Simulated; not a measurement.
**TlF: an energy map of one atom and further scans**

This session takes TlF and sets out to map the energy of atom 1 (Tl) over a plane and follow a tetragonal deformation at fixed volume.

Program: an electronic-structure code. Level of theory: DFT LDA, scalar-relativistic, plane waves, PAW. These are calculated values, not measurements.

### Step 1. Starting point

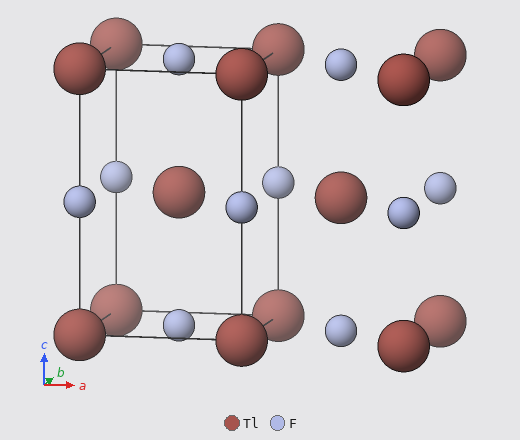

The starting structure, seen slightly off an axis (thallium brown, fluorine light blue). 2×1×1 cells are drawn. Atoms on the faces are drawn again on the opposite ones. The cell drawn here is the conventional one.

As a file:

```
Tl F
1.0
    -1.88550    1.88550    3.05750
     1.88550   -1.88550    3.05750
     1.88550    1.88550   -3.05750
Tl F
1 1
Direct
  0.00000 0.00000 0.00000
  0.50000 0.50000 0.00000
```

The cell is taken as given, not relaxed at this level.

### Step 2. The reference cell

Reference values: F = -11940.6283 eV; pressure -2.24 GPa; largest force 0.000 eV/Å; gap on the mesh 1.83 eV. It was computed beforehand with the settings of the runs below.

### Step 3. Next: an energy map of one atom

Atom 1 (Tl) is moved by p along (1.000, 0.000, 0.000) and q along (0.000, 1.000, 0.000) (Å), all else fixed; its images in the other cells move with it. Points alike by symmetry are run once.

### Step 4. Point p = -0.450, q = -0.450

input.yaml reads:

```yaml
crystal:
  lattice:
    - [-1.8855, 1.8855, 3.0575]
    - [1.8855, -1.8855, 3.0575]
    - [1.8855, 1.8855, -3.0575]
  atoms:
    - { symbol: Tl, position: [-0.1193317422, -0.1193317422, -0.2386634845] }
    - { symbol: F, position: [0.5, 0.5, 0.0] }
basis:
  ecutwfc: 420
kpoints:
  mp_grid: { grid: [10, 10, 10] }
hamiltonian:
  xc: lda
scf:
  occupations: { method: gaussian, width: 0.05 }
output:
  forces: true
  stress: true
  eigenvalues: true
```

Started as:

```console
dft run input.yaml --threads 1 --pin off --max-ram 2560MiB --backend cpu --events-out ev --progress --plain --runs-dir out
```

The program printed, cut to the lines that bear on the results:

```text
Warning: RAYON_NUM_THREADS=1 ignored (pool sized by the plan → 1); use --threads N
[...]
Pseudopotentials: kind: paw
Pseudopotential: Tl, paw, valence charge 13, recommended cutoff 420 eV (normal), Tl.paw
Pseudopotential: F, paw, valence charge 7, recommended cutoff 420 eV (normal), F.paw
Functional definition: SPW92
[...]
Crystal: 2 atoms, lattice volume = 43.479 Å³
Basis set: ecut = 420 eV, 831 PW (Γ)
Bands: 14, of which v1, the nominal top of the filled ones, is band 10 counted from 1 (9 counted from 0)
Symmetry: 4 space group operations
Space group: Fmm2 (ITA 42), of the structure as read, at distance tolerance 3.5e-5 Å
k-points: 171 of 1000 (time reversal used)
[...]
SCF iter   1: F=—  HF=-11940.183575 eV  |F-HF|=—  |Δ(HF+E_count)|=         —  Δρ=1.39e-2  dr2=6.44e-2  ethr=1.77e-3  ⟨swp⟩=5.9  Hψ=12740  notcnv=0
[...]
SCF iter   6: F=-11940.167313 eV  HF=-11940.167313 eV  |F-HF|=8.81e-9  |Δ(HF+E_count)|=   5.13e-7  Δρ=1.70e-5  dr2=5.65e-8  ethr=5.00e-10  ⟨swp⟩=3.3  Hψ=10290  notcnv=0
[...]
SCF converged after 6 iterations
Free energy (F): -11940.167313 eV
[...]
E sigma→0 (E₀):  -11940.167313 eV
Fermi energy:    6.213183 eV
[...]
--- Forces (eV/Å), atoms counted from 1 ---
  atom   1  Tl     2.11048192     2.11048192    -0.00000000
  atom   2  F     -2.11059461    -2.11059461     0.00000000
[...]
--- Stress (GPa, compression-positive) ---
       11.574771      11.071168      -0.000000
       11.071168      11.574771      -0.000000
       -0.000000      -0.000000      -2.437261
  P = ⅓ Tr σ = 6.9041 GPa (69.041 kbar)
--- Band table (eV; the first three rows and the last of 171) ---
  k-point 0: bands = ["-16.6478", "-4.3641", "-4.3453", "-4.2058", "-4.1877", "-4.1505", "0.0949", "2.0806", "2.1103", "2.2793", "13.5153", "14.1653", "16.9412", "16.9685"]
[...]
```

Run time: 7.3 s. Hardware: 1 thread of Arm Neoverse V2, shared host; peak memory 0.38 GiB.

### Step 5. At p = -0.450, q = 0.000

input.yaml, as its differences from that of step 4:

```diff
@@ -6,3 +6,3 @@
   atoms:
-    - { symbol: Tl, position: [-0.1193317422, -0.1193317422, -0.2386634845] }
+    - { symbol: Tl, position: [0.0, -0.1193317422, -0.1193317422] }
     - { symbol: F, position: [0.5, 0.5, 0.0] }
@@ -20 +20,5 @@
   eigenvalues: true
+  write_density: true
+  write_potential: true
+  elf: true
+  volumetric_format: npy
```

Started as:

```console
dft run input.yaml --threads 1 --pin off --max-ram 2560MiB --backend cpu --events-out ev --progress --plain --runs-dir out
```

The program printed, cut to the lines that bear on the results:

```text
Warning: RAYON_NUM_THREADS=1 ignored (pool sized by the plan → 1); use --threads N
[...]
[... 4 set-up lines as earlier in the session ...]
[...]
Crystal: 2 atoms, lattice volume = 43.479 Å³
Basis set: ecut = 420 eV, 831 PW (Γ)
Bands: 14, of which v1, the nominal top of the filled ones, is band 10 counted from 1 (9 counted from 0)
[... 1 set-up line as earlier in the session ...]
Space group: Imm2 (ITA 44), of the structure as read, at distance tolerance 3.5e-5 Å
k-points: 171 of 1000 (time reversal used)
[...]
SCF iter   1: F=—  HF=-11940.575187 eV  |F-HF|=—  |Δ(HF+E_count)|=         —  Δρ=1.62e-2  dr2=9.06e-2  ethr=1.77e-3  ⟨swp⟩=6.0  Hψ=13164  notcnv=0
[...]
SCF iter   6: F=-11940.550231 eV  HF=-11940.550231 eV  |F-HF|=2.79e-8  |Δ(HF+E_count)|=   3.69e-7  Δρ=9.75e-6  dr2=5.43e-8  ethr=5.00e-10  ⟨swp⟩=8.4  Hψ=16235  notcnv=0
[...]
SCF converged after 6 iterations
Free energy (F): -11940.550231 eV
[...]
E sigma→0 (E₀):  -11940.550231 eV
Fermi energy:    6.126761 eV
[...]
--- Forces (eV/Å), atoms counted from 1 ---
  atom   1  Tl     0.52636743     0.00000000    -0.00000000
  atom   2  F     -0.52639569     0.00000000     0.00000000
[...]
--- Stress (GPa, compression-positive) ---
        2.297165       0.000000      -0.000000
        0.000000       3.229647       0.000000
       -0.000000       0.000000      -3.419457
  P = ⅓ Tr σ = 0.7025 GPa (7.025 kbar)
--- Band table (eV; the first three rows and the last of 171) ---
  k-point 0: bands = ["-16.0463", "-4.3061", "-4.2347", "-4.2078", "-4.1887", "-4.1777", "0.1672", "2.0504", "2.3685", "2.3796", "13.5790", "14.8679", "15.8112", "17.0968"]
[...]
```

It took 11 s on 1 thread of Arm Neoverse V2, shared host; peak memory 0.39 GiB.

The maps below are laid out on this run's own conventional cell (a, b, c = 3.771, 6.115, 3.771 Å).

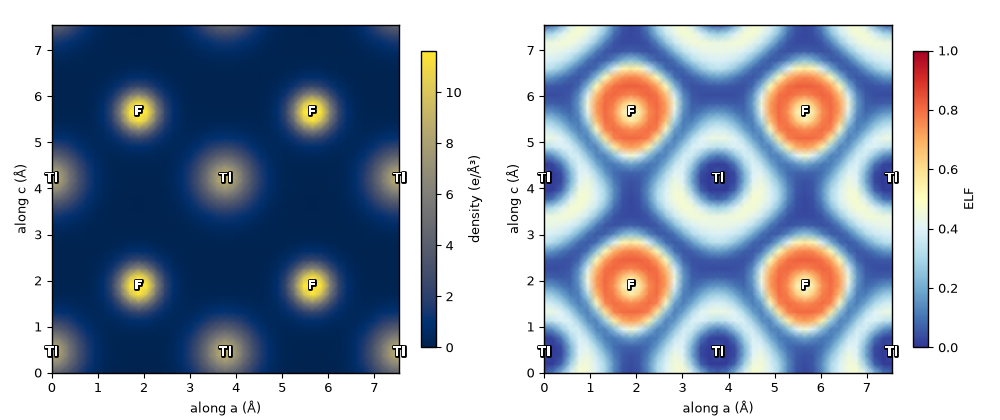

Density (left) and ELF (right) in a lattice plane of the grid's cell (edges 3.77 and 3.77 Å, at 0.000 of the third edge), which holds Tl and F. Only atoms in the plane are labelled; the density scale stops at 11.63 e/Å³. Both are smooth fields of the valence electrons: close to the nuclei they are not physical.

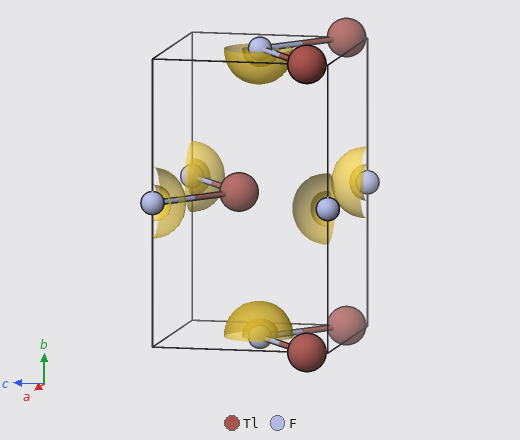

Surface of ELF = 0.76, drawn in one cell.

The highest ELF values outside the cores: 0.82 in the shell around F, 0.6 Å from F.

### Step 6. p = -0.450, q = -0.225

input.yaml, as its differences from that of step 5:

```diff
@@ -6,3 +6,3 @@
   atoms:
-    - { symbol: Tl, position: [0.0, -0.1193317422, -0.1193317422] }
+    - { symbol: Tl, position: [-0.0596658711, -0.1193317422, -0.1789976134] }
     - { symbol: F, position: [0.5, 0.5, 0.0] }
@@ -20,5 +20 @@
   eigenvalues: true
-  write_density: true
-  write_potential: true
-  elf: true
-  volumetric_format: npy
```

Started as:

```console
dft run input.yaml --threads 1 --pin off --max-ram 2560MiB --backend cpu --events-out ev --progress --plain --runs-dir out
```

The program printed, cut to the lines that bear on the results:

```text
Warning: RAYON_NUM_THREADS=1 ignored (pool sized by the plan → 1); use --threads N
[...]
[... 4 set-up lines as earlier in the session ...]
[...]
Crystal: 2 atoms, lattice volume = 43.479 Å³
Basis set: ecut = 420 eV, 831 PW (Γ)
Bands: 14, of which v1, the nominal top of the filled ones, is band 10 counted from 1 (9 counted from 0)
Symmetry: 2 space group operations
Space group: Cm (ITA 8), of the structure as read, at distance tolerance 3.5e-5 Å
k-points: 282 of 1000 (time reversal used)
[...]
SCF iter   1: F=—  HF=-11940.494615 eV  |F-HF|=—  |Δ(HF+E_count)|=         —  Δρ=1.56e-2  dr2=8.39e-2  ethr=1.77e-3  ⟨swp⟩=5.9  Hψ=21394  notcnv=0
[...]
SCF iter   6: F=-11940.472093 eV  HF=-11940.472093 eV  |F-HF|=1.62e-8  |Δ(HF+E_count)|=   5.51e-7  Δρ=1.24e-5  dr2=5.43e-8  ethr=5.00e-10  ⟨swp⟩=3.1  Hψ=16811  notcnv=0
[...]
SCF converged after 6 iterations
Free energy (F): -11940.472093 eV
[...]
E sigma→0 (E₀):  -11940.472093 eV
Fermi energy:    6.147417 eV
[...]
--- Forces (eV/Å), atoms counted from 1 ---
  atom   1  Tl     0.86574784     0.74761369    -0.00000000
  atom   2  F     -0.86584420    -0.74771282     0.00000000
[...]
--- Stress (GPa, compression-positive) ---
        4.233066       4.329159      -0.000000
        4.329159       5.388954       0.000000
       -0.000000       0.000000      -3.139750
  P = ⅓ Tr σ = 2.1608 GPa (21.608 kbar)
--- Band table (eV; the first three rows and the last of 282) ---
  k-point 0: bands = ["-16.1976", "-4.3093", "-4.2362", "-4.2211", "-4.1868", "-4.1714", "0.1486", "2.0793", "2.3068", "2.3089", "13.5576", "14.5760", "16.2199", "17.0562"]
[...]
```

Run time: 12 s. Hardware: 1 thread of Arm Neoverse V2, shared host; peak memory 0.45 GiB.

### Step 7. Point p = -0.225, q = 0.000

input.yaml, as its differences from that of step 6:

```diff
@@ -6,3 +6,3 @@
   atoms:
-    - { symbol: Tl, position: [-0.0596658711, -0.1193317422, -0.1789976134] }
+    - { symbol: Tl, position: [0.0, -0.0596658711, -0.0596658711] }
     - { symbol: F, position: [0.5, 0.5, 0.0] }
```

Started as:

```console
dft run input.yaml --threads 1 --pin off --max-ram 2560MiB --backend cpu --events-out ev --progress --plain --runs-dir out
```

The program printed, cut to the lines that bear on the results:

```text
Warning: RAYON_NUM_THREADS=1 ignored (pool sized by the plan → 1); use --threads N
[...]
[... 4 set-up lines as earlier in the session ...]
[...]
Crystal: 2 atoms, lattice volume = 43.479 Å³
Basis set: ecut = 420 eV, 831 PW (Γ)
Bands: 14, of which v1, the nominal top of the filled ones, is band 10 counted from 1 (9 counted from 0)
[... 2 set-up lines as earlier in the session ...]
k-points: 171 of 1000 (time reversal used)
[...]
SCF iter   1: F=—  HF=-11940.642675 eV  |F-HF|=—  |Δ(HF+E_count)|=         —  Δρ=1.65e-2  dr2=9.52e-2  ethr=1.77e-3  ⟨swp⟩=6.0  Hψ=13221  notcnv=0
[...]
SCF iter   6: F=-11940.616795 eV  HF=-11940.616795 eV  |F-HF|=7.35e-9  |Δ(HF+E_count)|=   1.28e-7  Δρ=9.25e-6  dr2=2.71e-8  ethr=5.00e-10  ⟨swp⟩=4.9  Hψ=10408  notcnv=0
[...]
SCF converged after 6 iterations
Free energy (F): -11940.616795 eV
[...]
E sigma→0 (E₀):  -11940.616795 eV
Fermi energy:    6.064992 eV
[...]
--- Forces (eV/Å), atoms counted from 1 ---
  atom   1  Tl     0.12740514     0.00000000    -0.00000000
  atom   2  F     -0.12730059     0.00000000     0.00000000
[...]
--- Stress (GPa, compression-positive) ---
       -0.260266       0.000000      -0.000000
        0.000000      -0.287172       0.000000
       -0.000000       0.000000      -4.060124
  P = ⅓ Tr σ = -1.5359 GPa (-15.359 kbar)
--- Band table (eV; the first three rows and the last of 171) ---
  k-point 0: bands = ["-15.7797", "-4.3282", "-4.2621", "-4.2495", "-4.2483", "-4.1160", "0.1224", "2.2237", "2.3068", "2.5368", "13.6400", "15.2291", "15.5031", "17.1677"]
[...]
```

Wall time 7.9 s (1 thread of Arm Neoverse V2, shared host); peak memory 0.38 GiB.

### Step 8. p = -0.225, q = -0.225

input.yaml, as its differences from that of step 7:

```diff
@@ -6,3 +6,3 @@
   atoms:
-    - { symbol: Tl, position: [0.0, -0.0596658711, -0.0596658711] }
+    - { symbol: Tl, position: [-0.0596658711, -0.0596658711, -0.1193317422] }
     - { symbol: F, position: [0.5, 0.5, 0.0] }
```

Started as:

```console
dft run input.yaml --threads 1 --pin off --max-ram 2560MiB --backend cpu --events-out ev --progress --plain --runs-dir out
```

The program printed, cut to the lines that bear on the results:

```text
[...]
SCF converged after 6 iterations
Free energy (F): -11940.590450 eV
[...]
E sigma→0 (E₀):  -11940.590450 eV
Fermi energy:    6.079126 eV
[...]
--- Forces (eV/Å), atoms counted from 1 ---
  atom   1  Tl     0.26468393     0.26468393    -0.00000000
  atom   2  F     -0.26465243    -0.26465243     0.00000000
[...]
--- Stress (GPa, compression-positive) ---
        0.918762       1.740829      -0.000000
        1.740829       0.918762       0.000000
       -0.000000       0.000000      -3.802673
  P = ⅓ Tr σ = -0.6550 GPa (-6.550 kbar)
--- Band table (eV; the first three rows and the last of 171) ---
  k-point 0: bands = ["-15.8872", "-4.3195", "-4.2464", "-4.2369", "-4.2341", "-4.1305", "0.1299", "2.2301", "2.2497", "2.4777", "13.6139", "14.9511", "15.7768", "17.1311"]
[...]
```

Run time: 7.5 s. Hardware: 1 thread of Arm Neoverse V2, shared host; peak memory 0.38 GiB.

### Step 9. The scan collected

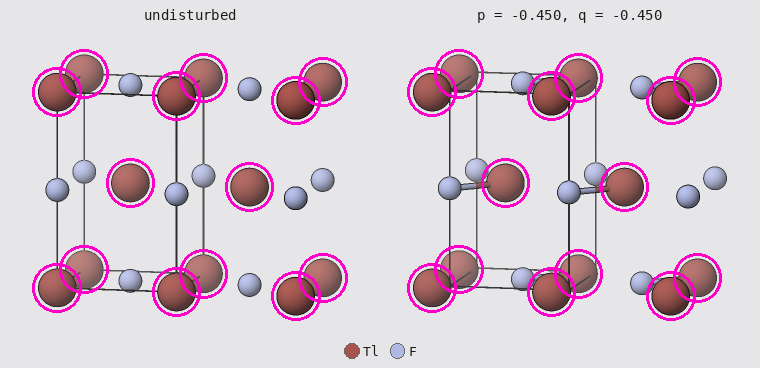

The undisturbed cell and the costliest point of the scan, at one scale, with neighbouring cells. Atom 1 and its images are ringed.

Energy above the undisturbed cell in eV/cell; points alike by symmetry are filled in, and a dash was not computed:

```csv
p \ q,-0.450,-0.225,0.000,0.225,0.450
-0.450,0.461,0.156,0.078,0.156,0.461
-0.225,0.156,0.038,0.011,0.038,0.156
0.000,0.078,0.011,0.000,0.011,0.078
0.225,0.156,0.038,0.011,0.038,0.156
0.450,0.461,0.156,0.078,0.156,0.461
```

Pressure in GPa:

```csv
p \ q,-0.450,-0.225,0.000,0.225,0.450
-0.450,6.9,2.2,0.7,2.2,6.9
-0.225,2.2,-0.7,-1.5,-0.7,2.2
0.000,0.7,-1.5,-2.2,-1.5,0.7
0.225,2.2,-0.7,-1.5,-0.7,2.2
0.450,6.9,2.2,0.7,2.2,6.9
```

Gap on the mesh in eV:

```
 p \ q  -0.450  -0.225  0.000  0.225  0.450
-0.450    2.16    1.97   1.89   1.97   2.16
-0.225    1.97    1.96   1.85   1.96   1.97
 0.000    1.89    1.85   1.83   1.85   1.89
 0.225    1.97    1.96   1.85   1.96   1.97
 0.450    2.16    1.97   1.89   1.97   2.16
```

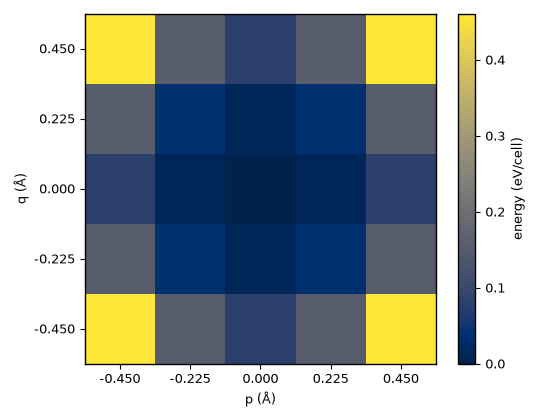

The energy map; blank cells were not computed.

### Step 10. Zero of energy

Reference values: F = -11940.6283 eV; pressure -2.24 GPa; largest force 0.000 eV/Å; gap on the mesh 1.83 eV. It was computed beforehand with the settings of the runs below.

### Step 11. Setting up a tetragonal deformation path

At fixed volume and fractional coordinates, lengths along (0.000, 0.000, 1.000) are scaled against those across it; ρ is that ratio over its starting value.

### Step 12. At ρ = 0.850

input.yaml reads:

```yaml
crystal:
  lattice:
    - [-1.9904604905, 1.9904604905, 2.7435470736]
    - [1.9904604905, -1.9904604905, 2.7435470736]
    - [1.9904604905, 1.9904604905, -2.7435470736]
  atoms:
    - { symbol: Tl, position: [0.0, 0.0, 0.0] }
    - { symbol: F, position: [0.5, 0.5, 0.0] }
basis:
  ecutwfc: 420
kpoints:
  mp_grid: { grid: [12, 12, 12] }
hamiltonian:
  xc: lda
scf:
  occupations: { method: gaussian, width: 0.05 }
output:
  forces: true
  stress: true
  eigenvalues: true
```

Started as:

```console
dft run input.yaml --threads 1 --pin off --max-ram 2560MiB --backend cpu --events-out ev --progress --plain --runs-dir out
```

The program printed, cut to the lines that bear on the results:

```text
Warning: RAYON_NUM_THREADS=1 ignored (pool sized by the plan → 1); use --threads N
[...]
[... 4 set-up lines as earlier in the session ...]
[...]
Crystal: 2 atoms, lattice volume = 43.479 Å³
Basis set: ecut = 420 eV, 869 PW (Γ)
Bands: 14, of which v1, the nominal top of the filled ones, is band 10 counted from 1 (9 counted from 0)
Symmetry: 16 space group operations
Space group: I4/mmm (ITA 139), of the structure as read, at distance tolerance 3.5e-5 Å
k-points: 163 of 1728
[...]
SCF iter   1: F=—  HF=-11940.694048 eV  |F-HF|=—  |Δ(HF+E_count)|=         —  Δρ=1.71e-2  dr2=1.05e-1  ethr=1.77e-3  ⟨swp⟩=6.0  Hψ=12492  notcnv=0
[...]
SCF iter   6: F=-11940.665890 eV  HF=-11940.665890 eV  |F-HF|=5.71e-9  |Δ(HF+E_count)|=   1.08e-7  Δρ=9.85e-6  dr2=1.93e-8  ethr=5.00e-10  ⟨swp⟩=4.8  Hψ=9001  notcnv=0
[...]
SCF converged after 6 iterations
Free energy (F): -11940.665890 eV
[...]
E sigma→0 (E₀):  -11940.665890 eV
Fermi energy:    5.941178 eV
[...]
--- Forces (eV/Å), atoms counted from 1 ---
  atom   1  Tl     0.00000000     0.00000000     0.00000000
  atom   2  F      0.00000000     0.00000000     0.00000000
[...]
--- Stress (GPa, compression-positive) ---
       -3.820646       0.000000       0.000000
        0.000000      -3.820646       0.000000
        0.000000      -0.000000      -3.078890
  P = ⅓ Tr σ = -3.5734 GPa (-35.734 kbar)
--- Band table (eV; the first three rows and the last of 163) ---
  k-point 0: bands = ["-15.6035", "-4.3409", "-4.3409", "-4.3337", "-4.2444", "-4.2103", "0.0368", "2.4268", "2.5014", "2.5014", "14.6063", "14.6063", "14.9422", "17.0680"]
[...]
```

Wall time 3.9 s (1 thread of Arm Neoverse V2, shared host); peak memory 0.34 GiB.

### Step 13. Point ρ = 1.200

input.yaml, as its differences from that of step 12:

```diff
@@ -2,5 +2,5 @@
   lattice:
-    - [-1.9904604905, 1.9904604905, 2.7435470736]
-    - [1.9904604905, -1.9904604905, 2.7435470736]
-    - [1.9904604905, 1.9904604905, -2.7435470736]
+    - [-1.7743234325, 1.7743234325, 3.45266119]
+    - [1.7743234325, -1.7743234325, 3.45266119]
+    - [1.7743234325, 1.7743234325, -3.45266119]
   atoms:
```

Started as:

```console
dft run input.yaml --threads 1 --pin off --max-ram 2560MiB --backend cpu --events-out ev --progress --plain --runs-dir out
```

The program printed, cut to the lines that bear on the results:

```text
Warning: RAYON_NUM_THREADS=1 ignored (pool sized by the plan → 1); use --threads N
[...]
[... 4 set-up lines as earlier in the session ...]
[...]
Crystal: 2 atoms, lattice volume = 43.479 Å³
Basis set: ecut = 420 eV, 835 PW (Γ)
Bands: 14, of which v1, the nominal top of the filled ones, is band 10 counted from 1 (9 counted from 0)
[... 2 set-up lines as earlier in the session ...]
k-points: 163 of 1728
[...]
SCF iter   1: F=—  HF=-11940.455796 eV  |F-HF|=—  |Δ(HF+E_count)|=         —  Δρ=1.63e-2  dr2=8.67e-2  ethr=1.77e-3  ⟨swp⟩=5.9  Hψ=12600  notcnv=0
[...]
SCF iter   6: F=-11940.431478 eV  HF=-11940.431478 eV  |F-HF|=1.32e-8  |Δ(HF+E_count)|=   2.71e-8  Δρ=8.19e-6  dr2=2.14e-8  ethr=5.00e-10  ⟨swp⟩=5.1  Hψ=10101  notcnv=0
[...]
SCF converged after 6 iterations
Free energy (F): -11940.431478 eV
[...]
E sigma→0 (E₀):  -11940.431478 eV
Fermi energy:    6.459738 eV
[...]
--- Forces (eV/Å), atoms counted from 1 ---
  atom   1  Tl     0.00000000     0.00000000     0.00000000
  atom   2  F      0.00000000     0.00000000     0.00000000
[...]
--- Stress (GPa, compression-positive) ---
        6.849437      -0.000000       0.000000
       -0.000000       6.849437       0.000000
        0.000000       0.000000      -2.943825
  P = ⅓ Tr σ = 3.5850 GPa (35.850 kbar)
--- Band table (eV; the first three rows and the last of 163) ---
  k-point 0: bands = ["-16.0472", "-4.2965", "-4.1573", "-4.0571", "-4.0571", "-3.8547", "0.3803", "1.8832", "1.8832", "2.3179", "12.5345", "15.0791", "16.5858", "16.5858"]
[...]
```

Run time: 4 s. Hardware: 1 thread of Arm Neoverse V2, shared host; peak memory 0.35 GiB.

(Part 1 of 2 ends here.)
